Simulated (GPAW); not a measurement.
# GaN: what the settings do to the optical spectrum

Aim: to see which settings the spectrum of GaN depends on, and what each costs.

Main program and level: GPAW 26.7.0; DFT, PBE, plane-wave PAW (GPAW data sets), scalar-relativistic, RPA, optical limit.

## 1. Starting point

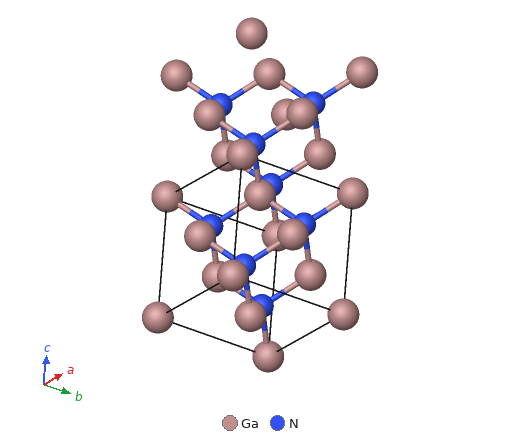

The cell as given, from a free direction (gallium pink, nitrogen blue). 1×1×2 cells are drawn. This picture shows the conventional cell, with its axes. Bonds to atoms that aren't drawn are left out. Some periodic images of atoms are drawn too.

Coordinates:

```
Ga N
1.0
     0.00000    2.25350    2.25350
     2.25350    0.00000    2.25350
     2.25350    2.25350    0.00000
Ga N
1 1
Direct
  0.00000 0.00000 0.00000
  0.25000 0.25000 0.25000
```

## 2. Bands for the response

The response needs many more empty bands than the density does.

This step: DFT, PBE, plane-wave PAW (GPAW data sets), scalar-relativistic, bands at fixed density (GPAW 26.7.0).

Contents of nscf.py:

```python
from ase.dft.bandgap import bandgap
from gpaw import GPAW, FermiDirac

calc = GPAW('gs.gpw').fixed_density(kpts={'size': (16, 16, 16), 'gamma': True}, nbands=26, convergence={'bands': 20},
                                    occupations=FermiDirac(0.001), txt='nscf.txt')
print('gap (eV)', bandgap(calc, output=None)[0])
print('direct gap (eV)', bandgap(calc, direct=True, output=None)[0])
print('top band over the Fermi level (eV)', min(calc.get_eigenvalues(kpt=k)[19] for k in range(len(calc.get_ibz_k_points()))) - calc.get_fermi_level())
calc.write('full.gpw', mode='all')
```

The run is started by

```sh
$ OMP_NUM_THREADS=1 python nscf.py
```

Numbers of over 12 decimals in the logs are rounded to 6 here.

The program printed:

```text
Diagonalizing LCAO Hamiltonian
Converting LCAO to pw mode
convergence criteria:
- Maximum integral of absolute [eigenst]ate change: 4e-08 eV^2 / valence electron
maximum number of iterations: 150

SCF iterations
|iter     |      energy | eigst |  dens |
|iter:   1||             | +3.26 |       |
|iter:   2||             | +1.28 |       |
|iter:   3||             | -1.49 |       |
|iter:   4||             | -3.52 |       |
|iter:   5||             | -5.84 |       |
|iter:   6||             | -7.09 |       |
|iter:   7||             | -8.04c|       |
SCF steps: 7
  __  _  _
 | _ |_)|_||  |
 |__||  | ||/\| - 26.7.0

Versions:
  Python: 3.12.14
  ASE:    3.29.0
  Numpy:  2.5.5
  Scipy:  1.18.1
  Libxc:  7.0.0

Input parameters:
  mode=PW(ecut=550.0),
  convergence={'bands': 20},
  gpts=array([18, 18, 18]),
  kpts=MonkhorstPack(size=(16, 16, 16), gamma=True),
  maxiter=150,
  nbands=26,
  occupations=Occupations(name='fermi-dirac', width=0.001, fixmagmom=False),
  parallel={},
  xc=XC(name='PBE')

--- standard output ---
gap (eV) 1.763549
direct gap (eV) 1.763549
top band over the Fermi level (eV) 32.142831
```

Wall time 30 s (1 thread of Arm Neoverse V2, shared host); peak memory 0.19 GiB.

This step gave:

- gap on the k-mesh: 1.764 eV
- direct gap on the mesh: 1.764 eV

## 3. Dielectric function, RPA

Transitions between filled and empty bands, summed over the zone, give the optical response, so mesh, band count and broadening shape it.

The induced potential is part of this response.

This step: DFT, PBE, plane-wave PAW (GPAW data sets), scalar-relativistic, RPA, optical limit (GPAW 26.7.0).

Contents of df.py:

```python
from gpaw.response.df import DielectricFunction

df = DielectricFunction('full.gpw', frequencies={'type': 'nonlinear', 'domega0': 0.03, 'omega2': 8},
                        ecut=70,
                        eta=0.12,
                        nbands=20,
                        txt='df.txt')
for direction in ['x']:
    df.get_dielectric_function(xc='RPA', direction=direction, filename=f'df_{direction}.csv')
```

The run is started by

```sh
$ OMP_NUM_THREADS=1 python df.py
```

The program printed:

```text
Using integrator: PointIntegrator
NonLinearFrequencyDescriptor(from 0.000 to 54.352 eV, 476 points)
Nonperiodic BCs:  [False False False]
Using integrator: PointIntegrator
NonLinearFrequencyDescriptor(from 0.000 to 54.352 eV, 476 points)
Nonperiodic BCs:  [False False False]

Calculating chi0 body with:
    Ground state adapter containing:
    Number of spins: 1
    Number of kpoints: 4096
    Number of irreducible kpoints: 145
    Number of completely occupied states: 4
    Number of partially occupied states: 4

    Linear response parametrization:
    q_c: [0.0, 0.0, 0.0]
[...]
Calculating chi0 optical extensions with:
    Ground state adapter containing:
    Number of spins: 1
    Number of kpoints: 4096
    Number of irreducible kpoints: 145
    Number of completely occupied states: 4
    Number of partially occupied states: 4

    Linear response parametrization:
    Number of frequency points: 476
    Planewave cutoff: 70.0
    Number of bands: 20
    Number of planewaves: 27
    Broadening (eta): 0.12
Integrating chi0 head and wings.

Symmetries of q_c:
    Direct symmetries (Uq -> q): 24
    Indirect symmetries (TUq -> q): 24
In total 48 allowed symmetries.

145 groups of equivalent kpoints. 96.4599609375% reduction.

Integral kind: spectral function wings
```

Wall time 5 s (1 thread); peak memory 0.21 GiB.

This step gave:

| Property | Result |
| --- | --- |
| electronic dielectric constant ε∞, mean over x, y and z (by symmetry where fewer were run) | 5.649 |
| main peak of Im epsilon, first axis | 7.325 eV |

The Im ε, E ∥ x has structure finer than the step of the table below, so its rows give means over 0.5 eV, whole bins alone (the curve runs from 0 to 14.0 eV). Peaks (eV: height): 6.55: 7.90, 7.32: 8.21, 9.22: 5.85, 11.79: 5.76.

Values under the direct gap are tails of Lorentzian lines. Im ε, E ∥ x against photon energy; means over each step:

```
photon energy (eV)  Im ε, E ∥ x
               0.5       0.0225
               1.0       0.0573
               1.5        0.234
               2.0        0.734
               2.5         1.26
               3.0         1.74
               3.5         1.50
               4.0         2.18
               4.5         2.22
               5.0         2.85
               5.5         3.74
               6.0         5.57
               6.5         7.06
               7.0         7.25
               7.5         7.65
               8.0         5.25
               8.5         3.62
               9.0         4.81
               9.5         5.60
              10.0         5.03
              10.5         4.11
              11.0         3.90
              11.5         5.01
              12.0         5.20
              12.5         4.17
              13.0         2.99
              13.5         2.51
```

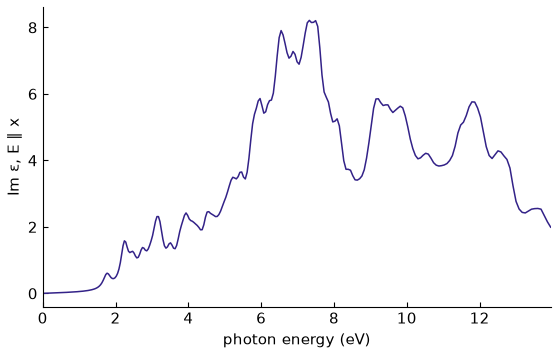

Im ε, E ∥ x against photon energy.

## 4. Scissors of 2 eV

The gap is opened by hand; the transitions move up and the static response falls.

df.py: that of step 3 with these lines changed.

```diff
@@ -6,2 +6,3 @@
                         nbands=20,
+                        eshift=2,
                         txt='df.txt')
```

The run is started by

```sh
$ OMP_NUM_THREADS=1 python df.py
```

The program printed:

```text
Using integrator: PointIntegrator
NonLinearFrequencyDescriptor(from 0.000 to 54.352 eV, 476 points)
Nonperiodic BCs:  [False False False]
Using integrator: PointIntegrator
NonLinearFrequencyDescriptor(from 0.000 to 54.352 eV, 476 points)
Nonperiodic BCs:  [False False False]

Calculating chi0 body with:
    Ground state adapter containing:
    Number of spins: 1
    Number of kpoints: 4096
    Number of irreducible kpoints: 145
    Number of completely occupied states: 4
    Number of partially occupied states: 4

    Linear response parametrization:
    q_c: [0.0, 0.0, 0.0]
[...]
Calculating chi0 optical extensions with:
    Ground state adapter containing:
    Number of spins: 1
    Number of kpoints: 4096
    Number of irreducible kpoints: 145
    Number of completely occupied states: 4
    Number of partially occupied states: 4

    Linear response parametrization:
    Number of frequency points: 476
    Planewave cutoff: 70.0
    Number of bands: 20
    Number of planewaves: 27
    Broadening (eta): 0.12
Integrating chi0 head and wings.

Symmetries of q_c:
    Direct symmetries (Uq -> q): 24
    Indirect symmetries (TUq -> q): 24
In total 48 allowed symmetries.

145 groups of equivalent kpoints. 96.4599609375% reduction.

Integral kind: spectral function wings
```

Run time: 5.1 s. Hardware: 1 thread; peak memory 0.21 GiB.

Read-outs, printed or worked out from the files:

- electronic dielectric constant ε∞, mean over x, y and z (by symmetry where fewer were run): 4.576
- main peak of Im epsilon, first axis: 9.466 eV

The Im ε has structure finer than the step of the table below, so its rows give means over 0.5 eV, whole bins alone (the curve runs from 0 to 14.0 eV). Peaks (eV: height): base run 6.55: 7.90, 7.32: 8.21, 9.22: 5.85, 11.79: 5.76; scissors of 2 eV 9.48: 8.23, 11.18: 5.89.

The runs together. Im ε against photon energy; means over each step:

```
photon energy (eV)  base run  scissors of 2 eV
               0.5    0.0225           0.00625
               1.0    0.0573            0.0130
               1.5     0.234            0.0209
               2.0     0.734            0.0312
               2.5      1.26            0.0465
               3.0      1.74            0.0765
               3.5      1.50             0.250
               4.0      2.18             0.750
               4.5      2.22              1.27
               5.0      2.85              1.75
               5.5      3.74              1.52
               6.0      5.57              2.18
               6.5      7.06              2.23
               7.0      7.25              2.86
               7.5      7.65              3.76
               8.0      5.25              5.59
               8.5      3.62              7.09
               9.0      4.81              7.29
               9.5      5.60              7.69
              10.0      5.03              5.27
              10.5      4.11              3.65
              11.0      3.90              4.82
              11.5      5.01              5.62
              12.0      5.20              5.05
              12.5      4.17              4.13
              13.0      2.99              3.92
              13.5      2.51              5.03
```

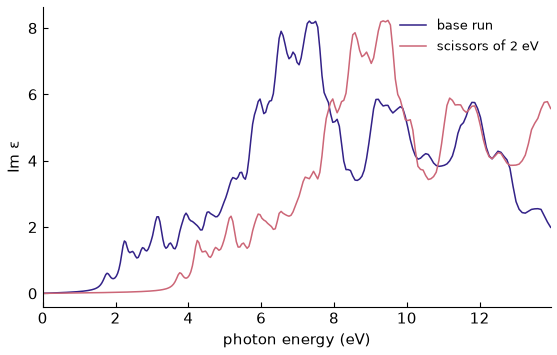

Im ε, plotted against photon energy.

ε∞ goes from 5.65 to 4.58 and the main peak goes from 7.33 to 9.47 eV, at about the same cost with the bands' step included (this step alone took 5.1 s, against 5 s).

## 5. Scissors of 3 eV

A scissors shift moves all empty bands up rigidly, as a cheap stand-in for the quasiparticle correction.

df.py: that of step 4 with these lines changed.

```diff
@@ -6,3 +6,3 @@
                         nbands=20,
-                        eshift=2,
+                        eshift=3,
                         txt='df.txt')
```

The run is started by

```sh
$ OMP_NUM_THREADS=1 python df.py
```

The program printed:

```text
Using integrator: PointIntegrator
NonLinearFrequencyDescriptor(from 0.000 to 54.352 eV, 476 points)
Nonperiodic BCs:  [False False False]
Using integrator: PointIntegrator
NonLinearFrequencyDescriptor(from 0.000 to 54.352 eV, 476 points)
Nonperiodic BCs:  [False False False]

Calculating chi0 body with:
    Ground state adapter containing:
    Number of spins: 1
    Number of kpoints: 4096
    Number of irreducible kpoints: 145
    Number of completely occupied states: 4
    Number of partially occupied states: 4

    Linear response parametrization:
    q_c: [0.0, 0.0, 0.0]
[...]
Calculating chi0 optical extensions with:
    Ground state adapter containing:
    Number of spins: 1
    Number of kpoints: 4096
    Number of irreducible kpoints: 145
    Number of completely occupied states: 4
    Number of partially occupied states: 4

    Linear response parametrization:
    Number of frequency points: 476
    Planewave cutoff: 70.0
    Number of bands: 20
    Number of planewaves: 27
    Broadening (eta): 0.12
Integrating chi0 head and wings.

Symmetries of q_c:
    Direct symmetries (Uq -> q): 24
    Indirect symmetries (TUq -> q): 24
In total 48 allowed symmetries.

145 groups of equivalent kpoints. 96.4599609375% reduction.

Integral kind: spectral function wings
```

It took 5 s on 1 thread; peak memory 0.21 GiB.

This step gave:

| Property | Result |
| --- | --- |
| electronic dielectric constant ε∞, mean over x, y and z (by symmetry where fewer were run) | 4.229 |
| main peak of Im epsilon, first axis | 10.46 eV |

The Im ε has structure finer than the step of the table below, so its rows give means over 0.5 eV, whole bins alone (the curve runs from 0 to 14.0 eV). Peaks (eV: height): base run 6.55: 7.90, 7.32: 8.21, 9.22: 5.85, 11.79: 5.76; scissors of 3 eV 9.55: 7.93, 10.45: 8.24, 12.18: 5.89.

The runs together. Im ε against photon energy; means over each step:

```
photon energy (eV)  base run  scissors of 3 eV
               0.5    0.0225           0.00416
               1.0    0.0573           0.00854
               1.5     0.234            0.0134
               2.0     0.734            0.0190
               2.5      1.26            0.0261
               3.0      1.74            0.0357
               3.5      1.50            0.0504
               4.0      2.18            0.0800
               4.5      2.22             0.253
               5.0      2.85             0.752
               5.5      3.74              1.27
               6.0      5.57              1.75
               6.5      7.06              1.52
               7.0      7.25              2.19
               7.5      7.65              2.23
               8.0      5.25              2.87
               8.5      3.62              3.76
               9.0      4.81              5.59
               9.5      5.60              7.10
              10.0      5.03              7.30
              10.5      4.11              7.69
              11.0      3.90              5.29
              11.5      5.01              3.66
              12.0      5.20              4.83
              12.5      4.17              5.63
              13.0      2.99              5.06
              13.5      2.51              4.13
```

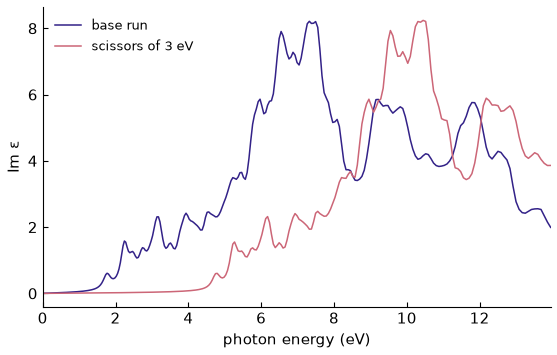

Im ε, plotted against photon energy.

ε∞ goes from 5.65 to 4.23 and the main peak goes from 7.33 to 10.5 eV, at about the same cost with the bands' step included (this step alone took 5 s, against 5 s).

## 6. ALDA kernel

The adiabatic LDA kernel adds short-range exchange and correlation to the response; in crystals it binds no excitons.

This step: DFT, PBE, plane-wave PAW (GPAW data sets), scalar-relativistic, linear-response TDDFT with the ALDA kernel, optical limit (GPAW 26.7.0).

Contents of df.py:

```python
from gpaw.response.df import DielectricFunction

df = DielectricFunction('full.gpw', frequencies={'type': 'nonlinear', 'domega0': 0.03, 'omega2': 8},
                        ecut=70,
                        eta=0.12,
                        nbands=20,
                        txt='df.txt')
for direction in ['x']:
    df.get_dielectric_function(xc='ALDA', direction=direction, filename=f'df_{direction}.csv')
```

The run is started by

```sh
$ OMP_NUM_THREADS=1 python df.py
```

The program printed:

```text
Using integrator: PointIntegrator
NonLinearFrequencyDescriptor(from 0.000 to 54.352 eV, 476 points)
Nonperiodic BCs:  [False False False]
Using integrator: PointIntegrator
NonLinearFrequencyDescriptor(from 0.000 to 54.352 eV, 476 points)
Nonperiodic BCs:  [False False False]

Calculating chi0 body with:
    Ground state adapter containing:
    Number of spins: 1
    Number of kpoints: 4096
    Number of irreducible kpoints: 145
    Number of completely occupied states: 4
    Number of partially occupied states: 4

    Linear response parametrization:
    q_c: [0.0, 0.0, 0.0]
[...]
Calculating chi0 optical extensions with:
    Ground state adapter containing:
    Number of spins: 1
    Number of kpoints: 4096
    Number of irreducible kpoints: 145
    Number of completely occupied states: 4
    Number of partially occupied states: 4

    Linear response parametrization:
    Number of frequency points: 476
    Planewave cutoff: 70.0
    Number of bands: 20
    Number of planewaves: 27
    Broadening (eta): 0.12
Integrating chi0 head and wings.

Symmetries of q_c:
    Direct symmetries (Uq -> q): 24
    Indirect symmetries (TUq -> q): 24
In total 48 allowed symmetries.

145 groups of equivalent kpoints. 96.4599609375% reduction.

Integral kind: spectral function wings
```

Run time: 5.7 s. Hardware: 1 thread; peak memory 0.4 GiB.

This step gave:

* electronic dielectric constant ε∞, mean over x, y and z (by symmetry where fewer were run): 5.896
* main peak of Im epsilon, first axis: 6.524 eV

The Im ε has structure finer than the step of the table below, so its rows give means over 1 eV, whole bins alone (the curve runs from 0 to 14.0 eV). Peaks (eV: height): base run 6.5: 7.90, 7.3: 8.21, 9.2: 5.85, 11.8: 5.76; ALDA kernel 6.5: 8.70, 7.3: 8.38, 9.2: 6.23, 11.8: 5.94.

The runs together. Im ε against photon energy; means over each step:

```
photon energy (eV)  base run  ALDA kernel
                 1    0.0664       0.0710
                 2     0.787        0.835
                 3      1.55         1.68
                 4      1.97         2.19
                 5      2.91         3.31
                 6      5.41         6.21
                 7      7.56         7.92
                 8      5.36         5.11
                 9      4.69         4.89
                10      4.92         5.05
                11      4.14         4.32
                12      4.98         5.04
                13      3.17         3.05
```

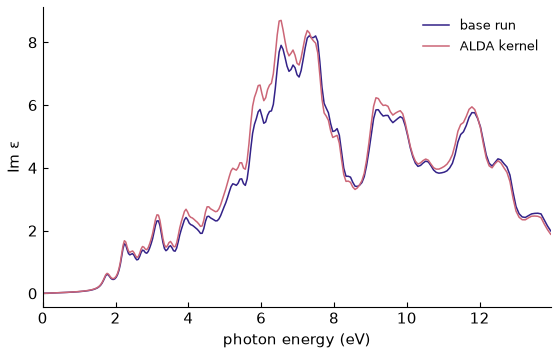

Im ε against photon energy.

ε∞ goes from 5.65 to 5.90 and the main peak, at 7.33 eV before, now lies at 6.52 eV (another peak of like height takes the lead), at about the same cost with the bands' step included (this step alone took 5.7 s, against 5 s).

[end of part 1 of 2]

[Machine, clock and banner lines and Python warnings are left out of the logs.]

[Logs are printed without paths, hosts, clocks, repeated set-up lines and the standing remarks that a program may print on its own settings, such as how far it seeks lower states.]

[Hosts, paths, dates, database ids (printed as entryN), source tags and the programs' standing remarks are cut or masked in the printed files.]
